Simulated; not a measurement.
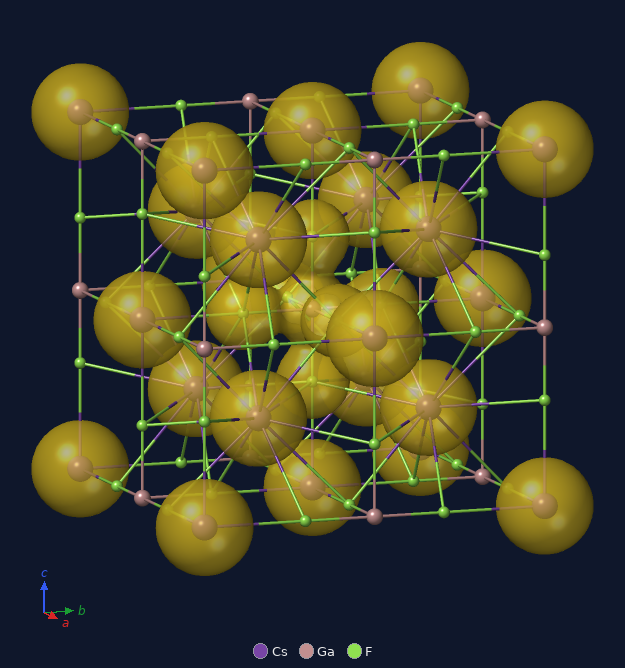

*Cs₃GaF₆. Isosurface of the valence charge density (pseudo) at 0.3 e/Å³ (yellow), seen at an oblique angle. Sticks mark near contacts.*

Space group Fm-3m.

All numbers below come from DFT LDA, plane waves, PAW.

In a PAW calculation such maps are meaningful between the atoms, not at the nuclei.

How is the density connected at this value?

At this value the density breaks into separate islands; it holds about 85 % of the electrons treated as valence. It bridges the shortest Ga–F (1.92 Å) contacts, where the density stays above the isovalue. It is pinched off along the shortest Cs–F (2.80 Å) contacts. On the grid the lowest density along these lines, outside the cores, is 0.61 e/Å³ (Ga–F, 1.92 Å) and 0.16 e/Å³ (Cs–F, 2.80 Å).

Cost: the run behind this (10 atoms in its input) took 6.7 s of wall time on one thread of AMD EPYC 7B13 (Zen 3). The host was shared with other jobs. The program was a development build.
